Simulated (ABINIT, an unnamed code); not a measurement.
# Quasiparticle gap of HCl (Imm2) in ABINIT, part 2 of 3

How does a plane-wave GW calculation on HCl (Imm2) run from the first input to the gap?

ABINIT 10.8.3; LDA and many-body steps on it, plane waves. Known limits of the many-body steps: not at the basis limit; coarse k mesh.

So far. Step 2 (Ground state): The gap is direct, at Γ.

### Step 3. Bands along the symmetry lines

Level of this step: DFT, LDA, plane waves, norm-conserving pseudopotentials (ABINIT).

The cheap functional maps the bands first; the places of the edges decide which points the dearer methods must see.

File run.abi:

```
acell 3*1.0 Angstrom
rprim 
  -2.125369000000 2.874181000000 2.171904000000
  2.125369000000 -2.874181000000 2.171904000000
  2.125369000000 2.874181000000 -2.171904000000
ntypat 2
znucl 1 17
natom 2
typat 1 2
xred 
  0.686524000000 0.686524000000 0.000000000000
  0.981476000000 0.981476000000 0.000000000000
pp_dirpath "pseudos"
pseudos "H.upf, Cl.upf"
ecut 31
iscf -2
irdden 1
kptopt 0
nkpt 92
kpt 
  0.00000000 0.00000000 0.00000000
  0.06250000 -0.06250000 0.06250000
  0.12500000 -0.12500000 0.12500000
  0.18750000 -0.18750000 0.18750000
  0.25000000 -0.25000000 0.25000000
  0.31250000 -0.31250000 0.31250000
  0.37500000 -0.37500000 0.37500000
  0.43750000 -0.43750000 0.43750000
  0.50000000 -0.50000000 0.50000000
  0.48583797 -0.48583797 0.51416203
  0.47167594 -0.47167594 0.52832406
  0.45751391 -0.45751391 0.54248609
  0.44335188 -0.44335188 0.55664812
  0.42918985 -0.42918985 0.57081015
  0.41502782 -0.41502782 0.58497218
  0.40086579 -0.40086579 0.59913421
  0.38670376 -0.38670376 0.61329624
  -0.38670376 0.38670376 0.38670376
  -0.33836579 0.33836579 0.33836579
  -0.29002782 0.29002782 0.29002782
  -0.24168985 0.24168985 0.24168985
  -0.19335188 0.19335188 0.19335188
  -0.14501391 0.14501391 0.14501391
  -0.09667594 0.09667594 0.09667594
  -0.04833797 0.04833797 0.04833797
  0.00000000 0.00000000 0.00000000
  0.04909445 0.04909445 -0.04909445
  0.09818889 0.09818889 -0.09818889
  0.14728334 0.14728334 -0.14728334
  0.19637778 0.19637778 -0.19637778
  0.24547222 0.24547222 -0.24547222
  0.29456667 0.29456667 -0.29456667
  0.34366112 0.34366112 -0.34366112
  0.39275556 0.39275556 -0.39275556
  0.60724444 -0.39275556 0.39275556
  0.59383889 -0.40616112 0.40616112
  0.58043333 -0.41956667 0.41956667
  0.56702778 -0.43297222 0.43297222
  0.55362222 -0.44637778 0.44637778
  0.54021666 -0.45978334 0.45978334
  0.52681111 -0.47318889 0.47318889
  0.51340555 -0.48659444 0.48659444
  0.50000000 -0.50000000 0.50000000
  0.00000000 0.00000000 0.00000000
  0.00000000 0.06250000 0.00000000
  0.00000000 0.12500000 0.00000000
  0.00000000 0.18750000 0.00000000
  0.00000000 0.25000000 0.00000000
  0.00000000 0.31250000 0.00000000
  0.00000000 0.37500000 0.00000000
  0.00000000 0.43750000 0.00000000
  0.00000000 0.50000000 0.00000000
  0.03125000 0.46875000 0.03125000
  0.06250000 0.43750000 0.06250000
  0.09375000 0.40625000 0.09375000
  0.12500000 0.37500000 0.12500000
  0.15625000 0.34375000 0.15625000
  0.18750000 0.31250000 0.18750000
  0.21875000 0.28125000 0.21875000
  0.25000000 0.25000000 0.25000000
  0.28125000 0.21875000 0.21875000
  0.31250000 0.18750000 0.18750000
  0.34375000 0.15625000 0.15625000
  0.37500000 0.12500000 0.12500000
  0.40625000 0.09375000 0.09375000
  0.43750000 0.06250000 0.06250000
  0.46875000 0.03125000 0.03125000
  0.50000000 0.00000000 0.00000000
  0.43750000 0.00000000 0.00000000
  0.37500000 0.00000000 0.00000000
  0.31250000 0.00000000 0.00000000
  0.25000000 0.00000000 0.00000000
  0.18750000 0.00000000 0.00000000
  0.12500000 0.00000000 0.00000000
  0.06250000 0.00000000 0.00000000
  0.00000000 0.00000000 0.00000000
  0.00000000 0.00000000 0.06250000
  0.00000000 0.00000000 0.12500000
  0.00000000 0.00000000 0.18750000
  0.00000000 0.00000000 0.25000000
  0.00000000 0.00000000 0.31250000
  0.00000000 0.00000000 0.37500000
  0.00000000 0.00000000 0.43750000
  0.00000000 0.00000000 0.50000000
  0.03125000 0.03125000 0.46875000
  0.06250000 0.06250000 0.43750000
  0.09375000 0.09375000 0.40625000
  0.12500000 0.12500000 0.37500000
  0.15625000 0.15625000 0.34375000
  0.18750000 0.18750000 0.31250000
  0.21875000 0.21875000 0.28125000
  0.25000000 0.25000000 0.25000000
istwfk *1
nband 11
nbdbuf 2
tolwfr 1e-08
nstep 40
prtwf 0
prtvol 0
indata_prefix "in"
outdata_prefix "out"
tmpdata_prefix "tmp"
```

On the command line:

```bash
OMP_NUM_THREADS=1 mpirun -n 4 abinit run.abi > log
```

Numbers of over 12 decimals in the logs are rounded to 6 here.

The program printed:

```text
.Version 10.8.3 of ABINIT. v10.8.2 released Aug 2026.

 Symmetries : space group Im m 2 (# 44); Bravais oI (body-center ortho.)
[... echo of the input left out ...]
== DATASET  1 ==================================================================
-   mpi_nproc: 4, omp_nthreads: 1 (-1 if OMP is not activated)

--- !DatasetInfo
iteration_state: {dtset: 1, }
dimensions: {natom: 2, nkpt: 92, mband: 11, nsppol: 1, nspinor: 1, nspden: 1, mpw: 2974, }
cutoff_energies: {ecut:  31.0, pawecutdg:  -1.0, }
electrons: {nelect:   8.00000000E+00, charge:   0.00000000E+00, occopt:   1.00000000E+00, tsmear:   1.00000000E-02, }

 Real(R)+Recip(G) space primitive vectors, cartesian coordinates (Bohr,Bohr^-1):
 R(1)= -4.0163653  5.4314149  4.1043037  G(1)=  0.0000000  0.0920570  0.1218233
 R(2)=  4.0163653 -5.4314149  4.1043037  G(2)=  0.1244907  0.0000000  0.1218233
 R(3)=  4.0163653  5.4314149 -4.1043037  G(3)=  0.1244907  0.0920570  0.0000000
 Unit cell volume ucvol=  3.5813410E+02 bohr^3
 Angles (23,13,12)=  1.18921441E+02  9.31896065E+01  1.17435492E+02 degrees

 getcut: wavevector=  0.0000  0.0000  0.0000  ngfft=  40  40  40
         ecut(hartree)=     31.000   => boxcut(ratio)=   2.01947

--- Pseudopotential description ------------------------------------------------
- H Generated using ONCVPSP code by D. R. Hamann
-  1.00000   1.00000  180309                  znucl, zion, pspdat
12 -1012 1 -1 1180                            pspcod,pspxc,lmax,lloc,mmax
     nproj     2     1     0
  pspatm : epsatm=    0.35439867
         --- l  ekb(1:nproj) -->
             0   -1.665338   -0.519510
             1   -0.275071
 pspatm: atomic psp has been read  and splines computed

- Cl Generated using ONCVPSP code by D. R. Hamann
- 17.00000   7.00000  180309                  znucl, zion, pspdat
12 -1012 2 -1 1016                            pspcod,pspxc,lmax,lloc,mmax
     nproj     2     2     2
  pspatm : epsatm=    8.88507506
         --- l  ekb(1:nproj) -->
             0    8.195043    0.715728
             1    3.854313    1.104197
[...]
pspatm: atomic psp has been read  and splines computed

--------------------------------------------------------------------------------

================================================================================
 prteigrs : about to open file out_EIG
 Non-SCF case, kpt    1 (  0.00000  0.00000  0.00000), residuals and eigenvalues=
  8.05E-09  2.20E-09  6.65E-09  2.01E-09  7.85E-09  1.99E-09  4.32E-09  5.83E-09
[...]
-6.5387E-01 -2.8836E-01 -1.5162E-01 -1.5128E-01  2.5265E-02  1.6353E-01
  2.7094E-01  3.0389E-01  3.3355E-01  3.7256E-01  4.0178E-01
 Non-SCF case, kpt    2 (  0.06250 -0.06250  0.06250), residuals and eigenvalues=
  2.19E-09  4.78E-09  4.32E-09  3.79E-09  3.51E-09  2.80E-09  6.41E-09  1.70E-09
[...]
-6.5361E-01 -2.8874E-01 -1.5377E-01 -1.5188E-01  2.8670E-02  1.6206E-01
[...]
5.97E-09  1.78E-09  1.63E-09  8.56E-09  7.33E-09  8.63E-09  9.05E-09  6.57E-09
[...]
-6.5288E-01 -2.8983E-01 -1.5939E-01 -1.5359E-01  3.7237E-02  1.5913E-01
  2.7752E-01  3.0730E-01  3.4130E-01  3.4148E-01  4.2212E-01
[...]
Non-SCF case, kpt   91 (  0.21875  0.21875  0.28125), residuals and eigenvalues=
[...]
-6.4694E-01 -3.1179E-01 -1.7746E-01 -1.6621E-01  1.6445E-01  1.7670E-01
  2.1848E-01  2.3809E-01  3.0505E-01  4.0751E-01  4.2815E-01
 Non-SCF case, kpt   92 (  0.25000  0.25000  0.25000), residuals and eigenvalues=
[...]
-6.4685E-01 -3.1251E-01 -1.7602E-01 -1.6751E-01  1.7389E-01  1.7539E-01
  2.1740E-01  2.3412E-01  3.0072E-01  4.0330E-01  4.2998E-01

--- !ResultsGS
iteration_state: {dtset: 1, }
comment   : Summary of ground state results
lattice_vectors:
- [ -4.0163653,   5.4314149,   4.1043037, ]
- [  4.0163653,  -5.4314149,   4.1043037, ]
- [  4.0163653,   5.4314149,  -4.1043037, ]
lattice_lengths: [   7.90422,    7.90422,    7.90422, ]
lattice_angles: [118.921,  93.190, 117.435, ] # degrees, (23, 13, 12)
lattice_volume:   3.5813410E+02
convergence: {deltae:  0.000E+00, res2:  0.000E+00, residm:  9.957E-09, diffor:  0.000E+00, }
etotal    :  -1.69982387E+01
entropy   :   0.00000000E+00
fermie    :  -1.51276788E-01
cartesian_stress_tensor: null
pressure_GPa: null
xred      :
- [  6.8652E-01,   6.8652E-01,   4.2883E-18,  H]
- [  9.8148E-01,   9.8148E-01,   3.5982E-17, Cl]
cartesian_forces: null
force_length_stats: {min: null, max: null, mean: null, }

 Integrated electronic density in atomic spheres:
 ------------------------------------------------
 Atom  Sphere_radius  Integrated_density
[...]
================================================================================

 ----iterations are completed or convergence reached----

 Mean square residual over all n,k,spin=   52.618E-10; max=  99.570E-10
 reduced coordinates (array xred) for    2 atoms
[...]
cartesian coordinates (angstrom) at end:
    1      0.000000    -0.000000     2.982128
    2      0.000000     0.000000     4.263343
 length scales=  1.889726125908  1.889726125908  1.889726125908 bohr
              =  1.000000000000  1.000000000000  1.000000000000 angstroms
 prteigrs : about to open file out_EIG
 Eigenvalues (hartree) for nkpt=  92  k points:
 kpt#   1, nband= 11, wtk=  1.00000, kpt=  0.0000  0.0000  0.0000 (reduced coord)
[...]
kpt#   2, nband= 11, wtk=  1.00000, kpt=  0.0625 -0.0625  0.0625 (reduced coord)
[...]
kpt#   3, nband= 11, wtk=  1.00000, kpt=  0.1250 -0.1250  0.1250 (reduced coord)
[...]
kpt#  91, nband= 11, wtk=  1.00000, kpt=  0.2188  0.2188  0.2813 (reduced coord)
  -0.64694   -0.31179   -0.17746   -0.16621    0.16445    0.17670    0.21848    0.23809
   0.30505    0.40751    0.42815
 kpt#  92, nband= 11, wtk=  1.00000, kpt=  0.2500  0.2500  0.2500 (reduced coord)
  -0.64685   -0.31251   -0.17602   -0.16751    0.17389    0.17539    0.21740    0.23412
   0.30072    0.40330    0.42998

== END DATASET(S) ==============================================================
================================================================================

 -outvars: echo values of variables after computation  --------
            nband          11
             nkpt          92
          spgroup          44
 [... the other variables as echoed above ...]

 Calculation completed.
```

This step gave:

```yaml
gap: 4.804 eV
k_of_the_valence_top: 0, 0, 0
k_of_the_conduction_bottom: 0, 0, 0
least_direct_gap: 4.804 eV
```

The gap is 4.804 eV, as in the run before at this level.

Electronic bands along the path, in eV, zero at the top of the highest filled band; v1 is the highest filled band, c1 the lowest empty one:

| point | v4 | v3 | v2 | v1 | c1 | c2 | c3 | c4 |
| --- | --- | --- | --- | --- | --- | --- | --- | --- |
| Γ | -13.68 | -3.73 | -0.01 | 0.00 | 4.80 | 8.57 | 11.49 | 12.39 |
| X | -13.49 | -4.00 | -1.01 | -0.41 | 5.40 | 8.96 | 11.48 | 14.20 |
| F0 | -13.50 | -3.95 | -0.88 | -0.61 | 5.57 | 9.39 | 11.11 | 12.81 |
| jump to Σ0 | -13.50 | -3.95 | -0.88 | -0.61 | 5.57 | 9.39 | 11.11 | 12.81 |
| Γ | -13.68 | -3.73 | -0.01 | 0.00 | 4.80 | 8.57 | 11.49 | 12.39 |
| Λ0 | -13.49 | -4.20 | -0.89 | -0.35 | 6.25 | 9.27 | 10.94 | 12.17 |
| jump to G0 | -13.49 | -4.20 | -0.89 | -0.35 | 6.25 | 9.27 | 10.94 | 12.17 |
| X | -13.49 | -4.00 | -1.01 | -0.41 | 5.40 | 8.96 | 11.48 | 14.20 |
| jump to Γ | -13.68 | -3.73 | -0.01 | 0.00 | 4.80 | 8.57 | 11.49 | 12.39 |
| R | -13.49 | -4.40 | -0.63 | -0.38 | 7.96 | 8.99 | 9.35 | 11.09 |
| W | -13.49 | -4.39 | -0.67 | -0.44 | 8.85 | 8.89 | 10.03 | 10.49 |
| S | -13.52 | -4.47 | -0.44 | -0.15 | 8.08 | 8.72 | 10.24 | 11.18 |
| Γ | -13.68 | -3.73 | -0.01 | 0.00 | 4.80 | 8.57 | 11.49 | 12.39 |
| T | -13.55 | -3.83 | -1.12 | -0.10 | 5.66 | 10.08 | 10.31 | 11.11 |
| W | -13.49 | -4.39 | -0.67 | -0.44 | 8.85 | 8.89 | 10.03 | 10.49 |

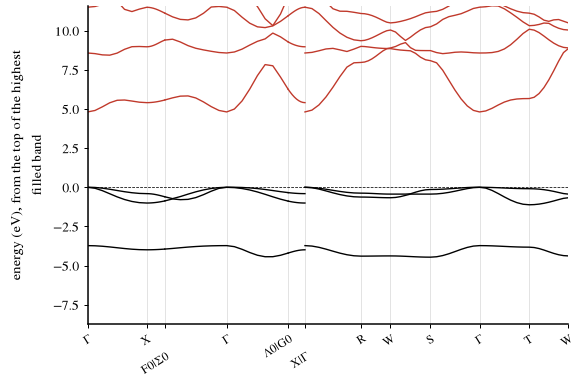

Electronic bands along the path; lines of filled and empty bands in two colours.

### Step 4. Empty states on the mesh, 4×4×4 mesh, 170 bands

The sums over transitions need many empty states on a uniform mesh; this step solves for them.

File run.abi:

```
acell 3*1.0 Angstrom
rprim 
  -2.125369000000 2.874181000000 2.171904000000
  2.125369000000 -2.874181000000 2.171904000000
  2.125369000000 2.874181000000 -2.171904000000
ntypat 2
znucl 1 17
natom 2
typat 1 2
xred 
  0.686524000000 0.686524000000 0.000000000000
  0.981476000000 0.981476000000 0.000000000000
pp_dirpath "pseudos"
pseudos "H.upf, Cl.upf"
ecut 31
ngkpt 4 4 4
nshiftk 1
shiftk 0 0 0
kptopt 1
chksymbreak 0
irdden 1
istwfk *1
nband 170
prtvol 0
optdriver 6
gwr_task "HDIAGO"
paral_kgb 0
occopt 1
indata_prefix "in"
outdata_prefix "out"
tmpdata_prefix "tmp"
```

The program printed:

```text
[banner, memory and clock lines left out]
.Version 10.8.3 of ABINIT. v10.8.2 released Aug 2026.

 Symmetries : space group Im m 2 (# 44); Bravais oI (body-center ortho.)
[... echo of the input left out ...]
== DATASET  1 ==================================================================
-   mpi_nproc: 4, omp_nthreads: 1 (-1 if OMP is not activated)

--- !DatasetInfo
iteration_state: {dtset: 1, }
dimensions: {natom: 2, nkpt: 18, mband: 170, nsppol: 1, nspinor: 1, nspden: 1, mpw: 2970, }
cutoff_energies: {ecut:  31.0, pawecutdg:  -1.0, }
electrons: {nelect:   8.00000000E+00, charge:   0.00000000E+00, occopt:   1.00000000E+00, tsmear:   1.00000000E-02, }

.Using double precision arithmetic; gwpc =  8

- Reading GS density from: in_DEN

--- Pseudopotential description ------------------------------------------------
- H Generated using ONCVPSP code by D. R. Hamann
-  1.00000   1.00000  180309                  znucl, zion, pspdat
12 -1012 1 -1 1180                            pspcod,pspxc,lmax,lloc,mmax
     nproj     2     1     0
  pspatm : epsatm=    0.35439867
         --- l  ekb(1:nproj) -->
             0   -1.665338   -0.519510
             1   -0.275071
 pspatm: atomic psp has been read  and splines computed

- Cl Generated using ONCVPSP code by D. R. Hamann
- 17.00000   7.00000  180309                  znucl, zion, pspdat
12 -1012 2 -1 1016                            pspcod,pspxc,lmax,lloc,mmax
     nproj     2     2     2
  pspatm : epsatm=    8.88507506
         --- l  ekb(1:nproj) -->
             0    8.195043    0.715728
             1    3.854313    1.104197
             2   -2.920207   -0.831515
 pspatm: atomic psp has been read  and splines computed

   7.39157898E+01                                ecore*ucvol(ha*bohr**3)

 Total charge density [el/Bohr^3]
)     Maximum=    2.9317E-01  at reduced coord.    0.8500    0.8500    0.0000
)     Minimum=    2.9210E-04  at reduced coord.    0.4500    0.9500    0.5000
   Integrated=    8.0000E+00

 === KS gaps after direct diagonalization ===
 Direct band gap semiconductor
 Fundamental gap:     4.804 (eV)
   VBM:    -4.116 (eV) at k: [ 0.0000E+00,  0.0000E+00,  0.0000E+00]
   CBM:     0.687 (eV) at k: [ 0.0000E+00,  0.0000E+00,  0.0000E+00]
 Direct gap:         4.804 (eV) at k: [ 0.0000E+00,  0.0000E+00,  0.0000E+00]

== END DATASET(S) ==============================================================

 -outvars: echo values of variables after computation  --------
           etotal      0.0000000000E+00
            nband         170
             nkpt          18
          spgroup          44
 [... the other variables as echoed above ...]

 Calculation completed.
```

Numbers from this step:

* gap: 4.804 eV
* k of the valence top: 0, 0, 0
* k of the conduction bottom: 0, 0, 0
* least direct gap: 4.804 eV
* k points computed: 18
* lowest point of the top converged band, above the valence top: 115.3017 eV

On this mesh the gap is 4.804 eV.

### Step 5. Screening, 4×4×4 mesh, 162 bands, screening to 217.7 eV

The RPA dielectric matrix is built and inverted for each q.

This step: RPA screening on LDA, plane waves, norm-conserving pseudopotentials.

run.abi: that of step 4 with these lines changed.

```diff
@@ -20,10 +20,11 @@
 chksymbreak 0
-irdden 1
 istwfk *1
-nband 170
-prtvol 0
-optdriver 6
-gwr_task "HDIAGO"
-paral_kgb 0
 occopt 1
+irdwfk 1
+optdriver 3
+nband 162
+ecuteps 8
+inclvkb 2
+awtr 1
+symchi 1
 indata_prefix "in"
```

The program printed:

```text
.Version 10.8.3 of ABINIT. v10.8.2 released Aug 2026.

 Symmetries : space group Im m 2 (# 44); Bravais oI (body-center ortho.)
[... echo of the input left out ...]
== DATASET  1 ==================================================================
-   mpi_nproc: 4, omp_nthreads: 1 (-1 if OMP is not activated)

--- !DatasetInfo
iteration_state: {dtset: 1, }
dimensions: {natom: 2, nkpt: 18, mband: 162, nsppol: 1, nspinor: 1, nspden: 1, mpw: 2970, }
cutoff_energies: {ecut:  31.0, pawecutdg:  -1.0, }
electrons: {nelect:   8.00000000E+00, charge:   0.00000000E+00, occopt:   1.00000000E+00, tsmear:   1.00000000E-02, }

 SCREENING: Calculation of the susceptibility and dielectric matrices

 Based on a program developped by R.W. Godby, V. Olevano, G. Onida, and L. Reining.
 Incorporated in ABINIT by V. Olevano, G.-M. Rignanese, and M. Torrent.
.Using double precision arithmetic ; gwpc =  8

[... cell and pseudopotentials left out ...]
--------------------------------------------------------------------------------

 ==== K-mesh for the wavefunctions ====
 Number of points in the irreducible wedge :    18
[... list of points left out ...]
 Together with  4 symmetry operations and time-reversal symmetry
 yields    64 points in the full Brillouin Zone.

 ==== Q-mesh for the screening function ====
 Number of points in the irreducible wedge :    18
[... list of points left out ...]
 Together with  4 symmetry operations and time-reversal symmetry
 yields    64 points in the full Brillouin Zone.

 setmesh: FFT mesh size selected  =    45x   45x   45
          total number of points  =        91125

 vcoul_init : cutoff-mode = AUXILIARY_FUNCTION
 q-points for optical limit:   1
     1)      0.000010    0.000020    0.000030

- screening: taking advantage of time-reversal symmetry
- Maximum band index for partially occupied states nbvw = 4
- Remaining bands to be divided among processors   nbcw = 158
- Number of bands treated by each node ~39

 Number of electrons calculated from density =    8.0000; Expected =    8.0000
 average of density, n =  0.022338
 r_s =    2.2027
 omega_plasma =   14.4171 [eV]

 calculating chi0 at frequencies [eV] :
  1    0.000000E+00    0.000000E+00
  2    0.000000E+00    1.441709E+01

--------------------------------------------------------------------------------
  q-point number  1        q = ( 0.000000, 0.000000, 0.000000) [r.l.u.]
--------------------------------------------------------------------------------
[... chi0 elements left out ...]
 For q-point:  0.000010 0.000020 0.000030
  dielectric constant =   1.7841
  dielectric constant without local fields =   2.1176

  Average fulfillment of the sum rule on Im[epsilon] for q-point    1 :     84.20  [%]
[... wings left out ...]
  q-point number  2        q = ( 0.250000, 0.000000, 0.000000) [r.l.u.]
--------------------------------------------------------------------------------
[... chi0 elements left out ...]
  Average fulfillment of the sum rule on Im[epsilon] for q-point    2 :     87.57  [%]

 [... 16 further q-points ...]
```

Numbers from this step:

```
ε∞ with local fields, on this mesh, along the program's q direction : 1.784
the same without local fields                                       : 2.118
plasma frequency                                                    : 14.42 eV
plane waves in the screening matrix                                 : 371
```

Local fields lower ε∞ by 16 %. On a Γ-centred mesh this coarse the value itself is usually too large, while a short band sum pulls it down.

(Continued in part 3 of 3.)

[Paths, hosts, dates, memory and timing lines, banners, echoed tables and standing remarks are left out of the program output.]

[Logs are printed without paths, hosts, clocks, repeated set-up lines and the standing remarks that a program may print on its own settings, such as how far it seeks lower states.]

[Runs of the session that timed out or met a known fault of the program may be left out.]

[Hosts, paths, dates, database ids (printed as entryN), source tags and the programs' standing remarks are cut or masked in the printed files.]

[G0W0 gaps are taken among the corrected bands and points alone; a level outside them can change the order at an edge.]

[Where the unnamed code stands beside ABINIT at settings called matched, ABINIT's density can come from a denser mesh and the files from another edition; pairs whose starting gaps differed by over 0.03 eV were left out, so agreement reads better than it is.]
